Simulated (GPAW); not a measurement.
# Electron bands of HgSe

HgSe in the cubic space group F4̄3m, with a = 6.078 Å. The bands below were computed with LDA in GPAW (8 × 8 × 8 k-points). Zero is the Fermi level.

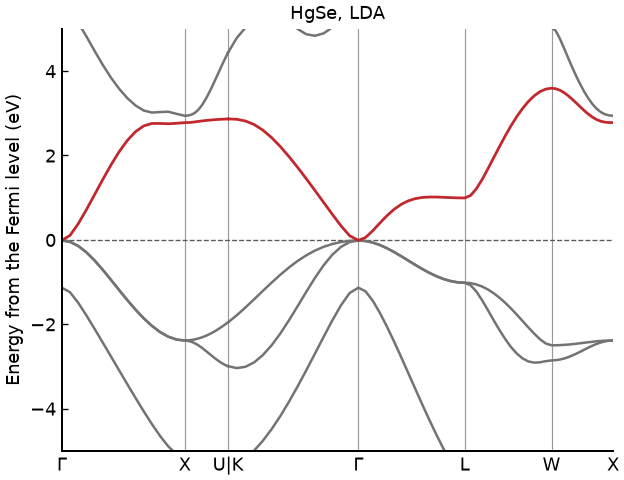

One band crosses the Fermi level on these lines, so there is no gap. It runs from −0.01 eV at Γ to 3.60 eV at W. No spin–orbit coupling is included, which for Hg changes the bands noticeably.

Measured cost: 11 s on 4 MPI ranks of Arm Neoverse V2, shared host (GPAW, SCF and bands, LDA, LCAO, HgSe, 2 atoms, k-mesh 8×8×8, dense mesh 12×12×12).
